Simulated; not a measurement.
# A series of single points on InP

System: InP (P6₃mc, 4 atoms in the cell).
Method: DFT LDA, scalar-relativistic, plane waves, PAW, PAW set soft_1, no spin polarisation.

The 5 runs differ only in the geometry, by an even scaling of the cell at fixed fractional positions. The structure derives from a Materials Project entry.

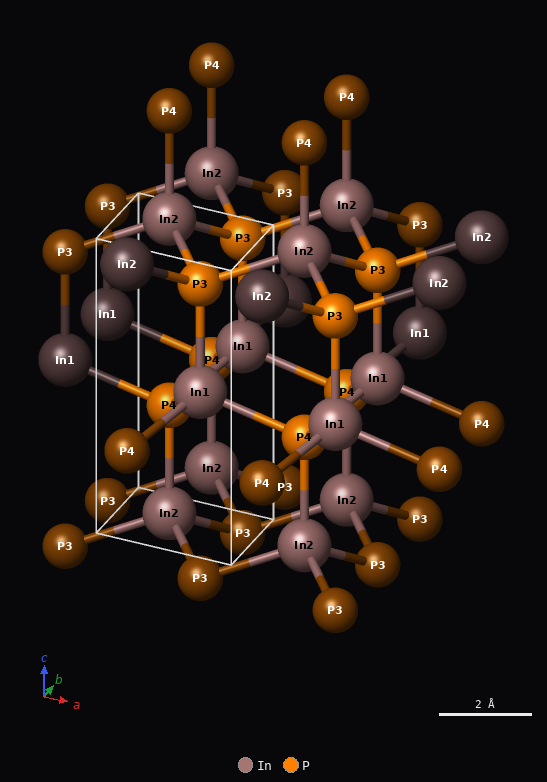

Figure 1. The structure of run 3 (ball-and-stick view of the cell of the calculation, repeated 2 × 2 × 1, seen slightly off an axis; neighbours outside the cell are drawn fainter; atoms are numbered from 1 in the order of the input).

**Input of run 3**
```yaml
crystal:
  lattice:
    - [4.0459486225, 0.0, 0.0]
    - [-2.0229743112, 3.5038942895, 0.0]
    - [0.0, 0.0, 6.6475852971]
  atoms:
    - { symbol: In, position: [0.6666666667, 0.3333333333, 0.5003281231] }
    - { symbol: In, position: [0.3333333333, 0.6666666667, 0.0003281231] }
    - { symbol: P, position: [0.6666666667, 0.3333333333, 0.8672702597] }
    - { symbol: P, position: [0.3333333333, 0.6666666667, 0.3672702597] }
basis:
  ecutwfc: 420
kpoints:
  mp_grid: { grid: [9, 9, 4] }
hamiltonian:
  xc: lda
  pseudopotentials: { kind: paw, paw: { folder: soft_1 } }
scf:
  occupations: { method: gaussian, width: 0.05 }
output:
  forces: true
  stress: true
  eigenvalues: true
```

Command:
```bash
dft run input.yaml --threads 1 --pin off --max-ram 2048MiB --backend cpu --events-out ev --progress --plain --runs-dir out
```

Lattice vectors (Å) and fractional positions of run 3:
```
   4.045949    0.000000    0.000000
  -2.022974    3.503894    0.000000
   0.000000    0.000000    6.647585
In  0.666667  0.333333  0.500328
In  0.333333  0.666667  0.000328
P   0.666667  0.333333  0.867270
P   0.333333  0.666667  0.367270
```

Run 2 differs from it as follows:
```diff
-    - [4.0459486225, 0.0, 0.0]
-    - [-2.0229743112, 3.5038942895, 0.0]
-    - [0.0, 0.0, 6.6475852971]
+    - [3.9788402833, 0.0, 0.0]
+    - [-1.9894201416, 3.4457767629, 0.0]
+    - [0.0, 0.0, 6.5373247747]
```

**Results, with one run withheld**

| run | volume per atom (Å³) | free energy per atom, from the lowest run given (meV) | pressure (GPa) | gap on the mesh (eV) |
| --- | --- | --- | --- | --- |
| 1 | 21.254 | 131.35 | 15.11 | 1.41 |
| 2 | 22.407 | ? | ? | ? |
| 3 | 23.560 | 2.30 | 3.80 | 0.85 |
| 4 | 25.867 | 0.00 | −2.90 | 0.32 |
| 5 | 27.020 | 29.23 | −5.12 | 0.08 |

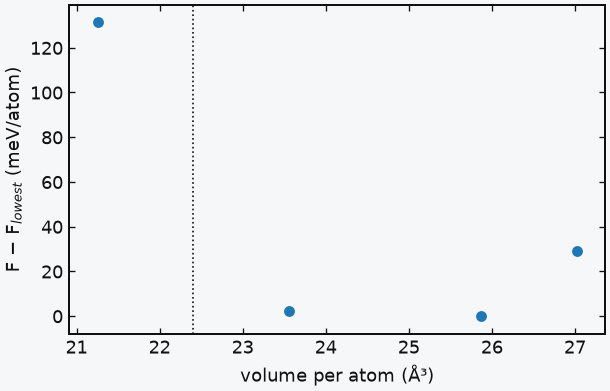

Figure 2. Free energy per atom of the runs given; the dotted line marks run 2.

Estimate the energy of run 2 from the others.

A quadratic polynomial in V^(−2/3) (the Birch–Murnaghan form), fitted to the 4 runs given, misses them by at most 0.52 meV per atom. With x = V^(−2/3) − 0.11935 Å⁻², it reads F = −8.9506 + 2853.6 x + 9.0349e+05 x² (meV per atom). At run 2 it gives 47.31 meV per atom, and the run itself gives 46.59. The slope of the fit gives a pressure −dF/dV of 8.72 GPa there, and the run prints 8.72 GPa. The fit has its minimum at 24.743 Å³ per atom, where V d²F/dV² gives 72.1 GPa. Cell shape and fractional positions are held, so this is the stiffness under even scaling; the relaxed bulk modulus wasn't computed. So low a polynomial doesn't follow these energies more closely. The gap on the mesh goes, without turning, from 1.41 eV in run 1 to 0.08 eV in run 5; run 2 has 1.13 eV. These are gaps of this functional on this mesh, which can miss the band edges; they aren't the measured gap.

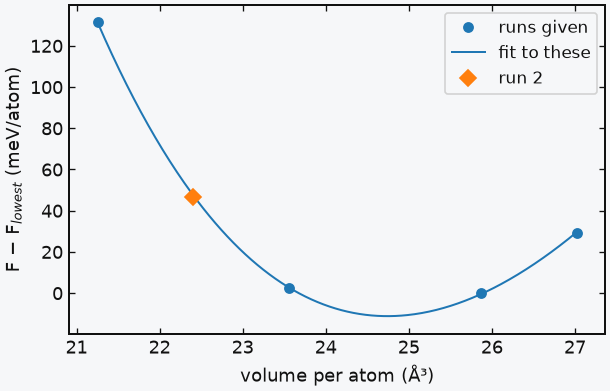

Figure 3. The fit and the withheld run.

**Output, shortened to warnings, some set-up lines, iterations and results (run 2)**
```
Warning: [file] the record states the generating functional pbe (its physics header spells it `PBE`), which answers neither for hamiltonian.xc's functional nor for the lda family's — results may be inconsistent (PPs are generated against a specific XC)
Warning: [file] the record states the generating functional pbe (its physics header spells it `PBE`), which answers neither for hamiltonian.xc's functional nor for the lda family's — results may be inconsistent (PPs are generated against a specific XC)
Basis set: ecut = 420 eV, 1761 PW (Γ)
Symmetry: 12 space group operations
k-points: 36 of 324 (time reversal used)
Initial density: superposition of atomic densities (chi_scale 0.1, normalization cell, long waves kept (reshape's long-wave potential 0.00 eV rms))
[...]
SCF iter   1: F=—  HF=-12367.566495 eV  |F-HF|=—  |Δ(HF+E_count)|=         —  Δρ=3.80e-2  dr2=1.87e0  ethr=3.10e-3  ⟨swp⟩=8.1  Hψ=4700  notcnv=0
SCF iter   2: F=—  HF=-12367.029795 eV  |F-HF|=—  |Δ(HF+E_count)|=   5.37e-1  Δρ=1.95e-2  dr2=3.67e-1  ethr=3.10e-3  ⟨swp⟩=3.1  Hψ=1580  notcnv=0
SCF iter   3: F=—  HF=-12366.938815 eV  |F-HF|=—  |Δ(HF+E_count)|=   9.10e-2  Δρ=4.57e-3  dr2=2.22e-2  ethr=1.02e-3  ⟨swp⟩=2.8  Hψ=1217  notcnv=0
SCF iter   4: F=—  HF=-12366.934693 eV  |F-HF|=—  |Δ(HF+E_count)|=   4.12e-3  Δρ=9.93e-4  dr2=1.47e-3  ethr=6.16e-5  ⟨swp⟩=2.8  Hψ=1485  notcnv=0
SCF iter   5: F=—  HF=-12366.934737 eV  |F-HF|=—  |Δ(HF+E_count)|=   4.38e-5  Δρ=3.78e-4  dr2=1.34e-4  ethr=4.09e-6  ⟨swp⟩=2.7  Hψ=1476  notcnv=0
SCF iter   6: F=—  HF=-12366.934786 eV  |F-HF|=—  |Δ(HF+E_count)|=   4.90e-5  Δρ=3.77e-5  dr2=1.16e-6  ethr=3.72e-7  ⟨swp⟩=2.4  Hψ=1061  notcnv=0
SCF iter   7: F=—  HF=-12366.934789 eV  |F-HF|=—  |Δ(HF+E_count)|=   3.02e-6  Δρ=6.42e-6  dr2=5.43e-8  ethr=2.78e-10  ⟨swp⟩=9.0  Hψ=4306  notcnv=0
SCF iter   8: F=-12366.934789 eV  HF=-12366.934789 eV  |F-HF|=3.84e-10  |Δ(HF+E_count)|=   2.29e-8  Δρ=1.23e-6  dr2=1.79e-9  ethr=1.51e-10  ⟨swp⟩=2.6  Hψ=2660  notcnv=0
SCF 1 converged in 8 iterations: F = -12366.934789 eV  dr2 = 1.79e-9
SCF converged after 8 iterations
Free energy (F): -12366.934789 eV
Harris-Foulkes:  -12366.934789 eV  (|F-HF|=3.84e-10)
Internal energy: -12366.934789 eV  (E = F + TS)
E sigma→0 (E₀):  -12366.934789 eV
Fermi energy:    9.020476 eV
--- Per-component energies (eV) ---
  E_band       = -68.050291
  E_kinetic    = 586.150448
  E_local      = -2534.426100  (includes V_loc(G=0)·N_el)
  E_nonlocal   = 728.688357
  E_hartree    = 1017.997238
  E_xc         = -431.649598
  E_vxc        = -307.812344  (∫ρ·V_xc dr)
  E_paw        = -9199.078283  (= ΣΔE_a)
  E_vpaw       = -576.645856  (= ΣTr[D̂ρ^β])
  E_aug_tail   = 0.000151  (compensation charges beyond the density's cutoff)
  E_ewald      = -2535.420775
  E_core_change = 0.803772  (= ΣΔE_core)
  E_smearing   = -0.000000  (= −TS)
  E_closure    = -0.000000  (closes the sum)
  Σ components = -12366.934789   (vs F -12366.934789, Δ=0.00e0)
--- Forces (eV/Å), atoms counted from 1 ---
  atom   1  In     0.00000000     0.00000000    -0.52511182
  atom   2  In     0.00000000    -0.00000000    -0.52511182
  atom   3  P      0.00000000     0.00000000     0.52510717
  atom   4  P      0.00000000    -0.00000000     0.52510717
  max |Σ_I F_I| component: 9.30e-6 eV/Å
--- Stress (GPa, compression-positive) ---
        7.339225       0.000000       0.000000
        0.000000       7.339225       0.000000
        0.000000       0.000000      11.485267
  P = ⅓ Tr σ = 8.7212 GPa (87.212 kbar)
```

Warnings of the run: the PAW datasets were made with another functional.

Run times: 5 timed runs behind this (LDA single point; inputs of 4 atoms) took 6.2 to 7.8 s of wall time each (median 6.5 s), on one thread of AMD EPYC 7R43 (Zen 3). The hosts were shared, and the program was a development build.
